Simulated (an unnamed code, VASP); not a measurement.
**BiTeBr in two plane-wave programs**

One calculation is typed for both programs; each brings its own data sets and cutoff. How far apart do they land?

Method: plane waves, with VASP 6.6.1 beside it; zone-centre phonons at PBEsol, in the unnamed code.

In doubt: the program warns that the response may not be converged on this k-mesh, which bears on the force constants and all frequencies.

### Step 1. The structure

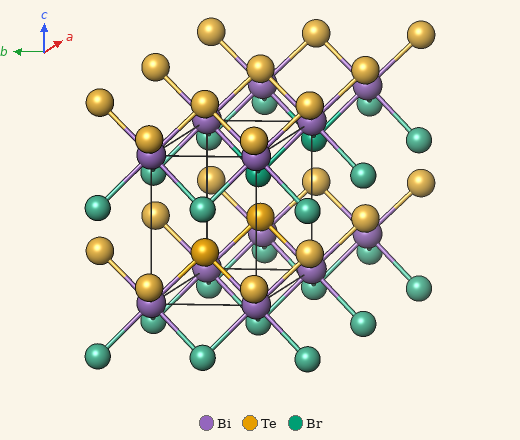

The starting structure, seen from a free direction (bismuth purple, tellurium orange, bromine teal). 2×1×1 cells are drawn. Some periodic images of atoms are drawn too.

### Step 2. The unnamed code: zone-centre phonons, PBEsol

The unnamed code runs on its default PAW (the set named soft_2) files.

Second derivatives magnify differences that forces hide, and they need a tight electronic threshold.

Input file input.yaml:

```yaml
crystal:
  lattice:
    - [4.2617042215, 0.0, 0.0]
    - [-2.1308521108, 3.6907441193, 0.0]
    - [0.0, 0.0, 6.5596509245]
  atoms:
    - { symbol: Bi, position: [0.0, 0.0, 0.0056695081] }
    - { symbol: Te, position: [0.3333333333, 0.6666666667, 0.2715059558] }
    - { symbol: Br, position: [0.6666666667, 0.3333333333, 0.722824536] }
hamiltonian:
  xc: pbesol
  pseudopotentials: { kind: paw }
kpoints:
  mp_grid: { grid: [8, 8, 6] }
scf:
  occupations: { method: fixed }
phonons:
  method: dfpt
  qpoints: [[0, 0, 0]]
  dielectric: true
  rigid_motions: translations
```

Run with:

```sh
$ dft run input.yaml --threads 4 --pin off --max-ram 9216MiB --backend cpu --events-out ev --progress --plain --runs-dir out
```

Numbers of over 12 decimals in the logs are rounded to 6 here.

Log:

```text
Engine: dft, x86_64-unknown-linux-gnu
Pseudopotentials: kind: paw
Pseudopotential: Bi, paw, valence charge 15, recommended cutoff 420 eV (normal), Bi.paw
Pseudopotential: Te, paw, valence charge 16, recommended cutoff 420 eV (normal), Te.paw
Pseudopotential: Br, paw, valence charge 7, recommended cutoff 420 eV (normal), Br.paw
Functional definition: PBEsol
  exchange = pbesol_x
  correlation = pbesol_c
Crystal: 3 atoms, lattice volume = 103.176 Å³
Basis set: ecut = 420 eV, 1971 PW (Γ), exchange–correlation on 60×60×90 points (8 copies of the dense FFT grid, shifted against one another)
Bands: 23, of which v1, the nominal top of the filled ones, is band 19 counted from 1 (18 counted from 0)
Symmetry: 6 space group operations
k-points: 114 of 384 (irreducible under 2 space group operations, time reversal used)
Non-local potential: Bi, projectors of the file, l = 0: 2, l = 1: 2, l = 2: 2, l = 3: 2
Non-local potential: Te, projectors of the file, l = 0: 2, l = 1: 2, l = 2: 2, l = 3: 2
Non-local potential: Br, projectors of the file, l = 0: 2, l = 1: 2, l = 2: 2
PAW form: soft (Blöchl's): semilocal exchange-correlation on the pseudo side does not see the compensation charge
PAW frozen core: Bi, regenerated for the run's functional, and the local potential with it (the file was generated under x = pbe(κ = 0.804, μ = 0.219515), c = pbe(β = 0.066725))
PAW frozen core: Te, regenerated for the run's functional, and the local potential with it (the file was generated under x = pbe(κ = 0.804, μ = 0.219515), c = pbe(β = 0.066725))
PAW frozen core: Br, regenerated for the run's functional, and the local potential with it (the file was generated under x = pbe(κ = 0.804, μ = 0.219515), c = pbe(β = 0.066725))
PAW one-centre angular grid: Bi, 590 points (default); XC on 64 Gauss nodes
PAW one-centre angular grid: Te, 590 points (default); XC on 64 Gauss nodes
PAW one-centre angular grid: Br, 110 points (default); XC on 64 Gauss nodes
Initial density: superposition of atomic densities (neutral atoms: chi_scale 0, normalization atom), corrected by the library's trained network
Initial wavefunctions: pseudopotential atomic-orbital guess
Functional: x = pbesol(κ = 0.804, μ = 0.123457), c = pbesol(β = 0.046)
SCF iter   1: F=—  HF=-21881.404127 eV  |F-HF|=—  |Δ(HF+E_count)|=         —  Δρ=1.93e-3  dr2=6.59e-3  ethr=1.77e-3  ⟨swp⟩=5.0  Hψ=10511  notcnv=0  defer=178
preconditioner: auto → Resta (q_TF=auto, 2.310 Å⁻¹)  ε∞=4.1  [insulator: Δε(μ)=1.091 eV  Ē_g=8.855 eV  n_scr=22 (ndim 8)  ℏωp=15.5 eV  f_vac=0.044  ε∞_Penn≈4.1]
SCF iter   2: F=—  HF=-21881.400687 eV  |F-HF|=—  |Δ(HF+E_count)|=   3.44e-3  Δρ=1.02e-3  dr2=1.05e-3  ethr=1.73e-5  ⟨swp⟩=3.0  Hψ=5492  notcnv=0  defer=225
SCF iter   3: F=—  HF=-21881.400769 eV  |F-HF|=—  |Δ(HF+E_count)|=   8.22e-5  Δρ=3.42e-4  dr2=1.41e-4  ethr=2.76e-6  ⟨swp⟩=2.8  Hψ=4897  notcnv=0  defer=224
SCF iter   4: F=—  HF=-21881.400821 eV  |F-HF|=—  |Δ(HF+E_count)|=   5.25e-5  Δρ=1.15e-4  dr2=2.07e-5  ethr=3.71e-7  ⟨swp⟩=2.4  Hψ=3393  notcnv=0  defer=133
SCF iter   5: F=—  HF=-21881.400835 eV  |F-HF|=—  |Δ(HF+E_count)|=   1.34e-5  Δρ=2.30e-5  dr2=7.75e-7  ethr=5.44e-8  ⟨swp⟩=2.0  Hψ=3408  notcnv=0  defer=97
SCF iter   6: F=—  HF=-21881.400837 eV  |F-HF|=—  |Δ(HF+E_count)|=   2.23e-6  Δρ=9.74e-6  dr2=1.80e-7  ethr=2.04e-9  ⟨swp⟩=2.6  Hψ=4748  notcnv=0  defer=60
SCF iter   7: F=—  HF=-21881.400837 eV  |F-HF|=—  |Δ(HF+E_count)|=   1.52e-7  Δρ=2.50e-6  dr2=1.32e-8  ethr=4.73e-10  ⟨swp⟩=2.5  Hψ=4258  notcnv=0  defer=60
SCF iter   8: F=—  HF=-21881.400837 eV  |F-HF|=—  |Δ(HF+E_count)|=   2.36e-8  Δρ=8.26e-7  dr2=1.23e-9  ethr=3.47e-11  ⟨swp⟩=2.0  Hψ=3518  notcnv=0  defer=60
SCF iter   9: F=—  HF=-21881.400837 eV  |F-HF|=—  |Δ(HF+E_count)|=   1.99e-9  Δρ=2.61e-7  dr2=1.16e-10  ethr=3.24e-12  ⟨swp⟩=2.1  Hψ=4326  notcnv=0  defer=60
SCF iter  10: F=-21881.400837 eV  HF=-21881.400837 eV  |F-HF|=7.28e-12  |Δ(HF+E_count)|=  9.46e-11  Δρ=8.93e-8  dr2=1.10e-11  ethr=1.00e-12  ⟨swp⟩=10.7  Hψ=18148  notcnv=0
SCF 1 converged in 10 iterations: F = -21881.400837 eV  dr2 = 1.10e-11
  greatest PAW one-centre occupation: 0.998 electrons in one spin orbital (limit 2), on the Te atom at site 1 (counted from 0), in its partial waves of l = 2
NSCF: frozen V_eff on 2 k-points
DFPT response loops at Γ: preconditioner auto → Resta (q_TF=auto, 2.310 Å⁻¹)  ε∞=7.4 (no band partly filled); β = 1.00, the filter's whole step (`scf.mixing.beta` (0.50) is not read by the response loops at its default; to damp them type it under 1.00, their step now; it binds the ground state too); Broyden in place of MSR1
── the response to a field inside a basis, on 8×8×6 k-points: an SCF that follows is theirs, and a resumed run solves both again ──
Bands: 20, of which v1, the nominal top of the filled ones, is band 19 counted from 1 (18 counted from 0)
k-points: 108 of 384 (irreducible under 2 space group operations, time reversal used)
Initial density: handed on by an earlier stage of this run
Initial wavefunctions: pseudopotential atomic-orbital guess (no wavefunctions were taken with the density)
Eigensolver: Dense (108 Hₖ)
SCF iter   1: F=—  HF=-21881.396142 eV  |F-HF|=—  |Δ(HF+E_count)|=         —  Δρ=7.85e-5  dr2=2.95e-6  ethr=1.00e-1
preconditioner: auto → Resta (q_TF=auto, 2.310 Å⁻¹)  ε∞=5.1  [insulator: Δε(μ)=1.372 eV  Ē_g=7.617 eV  n_scr=22 (ndim 8)  ℏωp=15.5 eV  f_vac=0.042  ε∞_Penn≈5.1]
SCF iter   2: F=—  HF=-21881.396144 eV  |F-HF|=—  |Δ(HF+E_count)|=   1.59e-6  Δρ=4.21e-5  dr2=7.45e-7  ethr=7.75e-9
SCF iter   3: F=-21881.396145 eV  HF=-21881.396145 eV  |F-HF|=2.33e-8  |Δ(HF+E_count)|=   8.60e-7  Δρ=8.14e-6  dr2=7.43e-8  ethr=1.96e-9
SCF 1 converged in 3 iterations: F = -21881.396145 eV  dr2 = 7.43e-8
DFPT response loops at Γ: preconditioner auto → Resta (q_TF=auto, 2.310 Å⁻¹)  ε∞=6.6 (no band partly filled); β = 1.00, the filter's whole step (`scf.mixing.beta` (0.50) is not read by the response loops at its default; to damp them type it under 1.00, their step now; it binds the ground state too); Broyden in place of MSR1
WARN: field response: ε∞ stands inside a basis, on 8×8×6 points; the force constants stand on the 8×8×6 k-mesh, whose period is 10.14 times the interband length at k = (0.0000, 0.0000, -0.5000), direct gap 1.106 eV, under 14: take them and everything formed from them as unconverged, and compare with a denser kpoints.mp_grid
SCF converged after 10 iterations
Free energy (F): -21881.400837 eV
Harris-Foulkes:  -21881.400837 eV  (|F-HF|=7.28e-12)
Internal energy: -21881.400837 eV  (E = F + TS)
E sigma→0 (E₀):  -21881.400837 eV
Fermi energy:    6.355973 eV
--- Per-component energies (eV) ---
  E_band       = -440.242356
  E_kinetic    = 615.004718
  E_local      = -3604.949568  (includes V_loc(G=0)·N_el)
  E_nonlocal   = 326.262060
  E_hartree    = 1627.089895
  E_xc         = -535.182974
  E_vxc        = -351.974629  (∫ρ·V_xc dr)
  E_paw        = -17296.578503  (= ΣΔE_a)
  E_vpaw       = -678.764007  (= ΣTr[D̂ρ^β])
  E_aug_tail   = -0.000656  (compensation charges beyond the density's cutoff)
  E_ewald      = -3013.602647
  E_core_change = 0.556838  (= ΣΔE_core)
  E_smearing   = -0.000000  (= −TS)
  E_closure    = 0.000000  (closes the sum)
  Σ components = -21881.400837   (vs F -21881.400837, Δ=0.00e0)
--- Band table (eV; the first three rows and the last of 114) ---
  k-point 0: bands = [... 15 lower, 4.3823, 5.4572, 5.6924, 5.6924, 7.9565, 8.7335, 8.7335, 12.6744]
  k-point 1: bands = [... 15 lower, 4.3751, 5.7094, 5.7242, 5.7242, 7.8562, 8.6658, 8.6658, 12.7328]
  k-point 2: bands = [... 15 lower, 4.3615, 5.7897, 5.7897, 6.1331, 7.6189, 8.5320, 8.5320, 12.4252]
  k-point 113: bands = [... 15 lower, 3.1416, 4.9376, 5.1634, 5.8617, 8.6316, 9.4024, 9.6781, 12.5043]
--- Phonons (Γ-DFPT): 6 representative perturbations + reference, on 114 of 384 k-points (Σ response iterations 18) ---
  k mesh reduced under 2 symmetry operations, with k and −k counted as one. Each operation leaves every solved perturbation unchanged. A smaller set is not considered because the run solves the response to a homogeneous field
  ASR residual: 1.142e-4 → 0.000e0 eV/Å²; symmetrization residual: 5.580e-5 eV/Å²
  ASR residual per site (eV/Å²): 8.26e-5 1.14e-4 2.99e-5
  Γ frequencies (cm⁻¹): 0.00 0.00 0.00 74.71 74.71 109.76 113.92 113.92 158.80
  ε∞ (high-frequency dielectric tensor):
       12.364903    -0.000000    -0.000000
       -0.000000    12.364903    -0.000000
       -0.000000    -0.000000     7.277472
  ε⁰ (static dielectric tensor: ions relaxed, cell fixed):
       32.369296     0.000000    -0.000000
        0.000000    32.369296    -0.000000
       -0.000000    -0.000000     9.153783
  ε⁰ − ε∞ (ionic part):
       20.004392     0.000000    -0.000000
        0.000000    20.004392    -0.000000
       -0.000000    -0.000000     1.876312
  softest optical mode at Γ: 74.71 cm⁻¹; the repairs (sum rule, projections) moved no ω² at Γ by more than (1.40 cm⁻¹)²
  Born effective charges Z* (e; rows j = field, columns β = displacement):
    site 0:
         4.98455   -0.00000   -0.00000
        -0.00000    4.98455   -0.00000
        -0.00000   -0.00000    1.67764
    site 1:
        -2.08987    0.00000    0.00000
         0.00000   -2.08987    0.00000
         0.00000    0.00000    0.10736
    site 2:
        -2.89468    0.00000    0.00000
         0.00000   -2.89468    0.00000
         0.00000    0.00000   -1.78500
  Z* charge neutrality: 3.900e-3 e pre-enforcement
  solved inside a basis spanned on kpoints, on 8×8×6 k-points, its susceptibility summed on 16×16×10: ε∞ is read to err by 4.1e-2, Z* by 2.5e-2 e (field_mesh: kpoints solves on kpoints); Z* is corrected for what the basis lacks
  optical modes at Γ without the LO–TO term, one row a degenerate level:
      ω (cm⁻¹)  modes    IR ((D/Å)²/amu)
         74.71      2             9.9706
        109.76      1             0.9662
        113.92      2             1.9332
        158.80      1             0.2665
  optical modes at Γ + LO–TO along q̂ = [1.0000, 0.0000, 0.0000]:
      ω (cm⁻¹)  modes    IR ((D/Å)²/amu)
         74.71      1             4.9853
        102.80      1             0.9746
[...]
optical modes at Γ + LO–TO along q̂ = [0.0000, 1.0000, 0.0000]:
      ω (cm⁻¹)  modes    IR ((D/Å)²/amu)
[...]
109.76      1             0.9662
        113.92      1             0.9666
        133.94      1             4.9773
        158.80      1             0.2665
  optical modes at Γ + LO–TO along q̂ = [0.0000, 0.0000, 1.0000]:
      ω (cm⁻¹)  modes    IR ((D/Å)²/amu)
         74.71      2             9.9706
        113.92      2             1.9332
        120.87      1             0.8284
        161.73      1             0.4043
--- Phonons (arbitrary-q DFPT): 1 explicit q-point ---
  q = [0, 0, 0] (of the zone-centre solve; hermiticity 1.04e-5, symmetrization 3.27e-6): -0.00 -0.00 -0.00 74.71 74.71 109.76 113.92 113.92 158.80
  sum rule: each row above includes the acoustic sum rule's correction from the zone centre's row sums; it moved no ω² by more than (0.49 cm⁻¹)²
```

The job ended after 91 s (4 threads of AMD EPYC 7B13 (Zen 3), shared host; peak memory 1.5 GiB).

The column dr2 measures how far the density is from self-consistency, as an energy; F and HF (Harris–Foulkes) agree once it is small.

[end of part 1 of 3]

[Lines on the potential files, build, host, timing and source positions are cut from VASP's logs without a mark.]

[Logs are printed without paths, hosts, clocks, repeated set-up lines and the standing remarks that a program may print on its own settings, such as how far it seeks lower states.]

[Hosts, paths, dates, database ids (printed as entryN), source tags and the programs' standing remarks are cut or masked in the printed files.]
